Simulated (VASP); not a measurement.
# The band structure of InBi

InBi (space group F4̄3m, No. 216), with a = 6.767 Å. The plot shows bands taken from an r²SCAN calculation with spin–orbit coupling by VASP (9 × 9 × 9 k-points). Zero is the Fermi level.

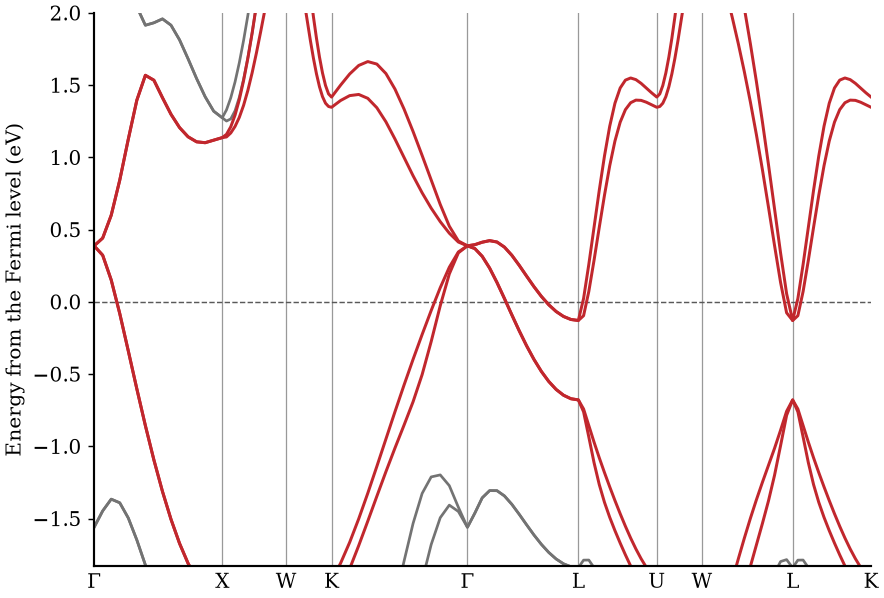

There is no gap: four bands pass through the Fermi level on the path. The lowest of them runs from −2.67 eV between W and L (about 7 % of the way from W) to 0.39 eV at Γ. Another, higher up, runs from −2.58 eV at W to 0.39 eV at Γ. The structure is taken as given: this run doesn't tell whether it is the form that the compound takes at room conditions.

Run time: 12 min on 2 MPI ranks of Intel Xeon Platinum 8488C (Sapphire Rapids), shared host (VASP, SCF and bands, r2SCAN, spin-orbit, InBi, 2 atoms, k-mesh 9×9×9, cutoff 400 eV).
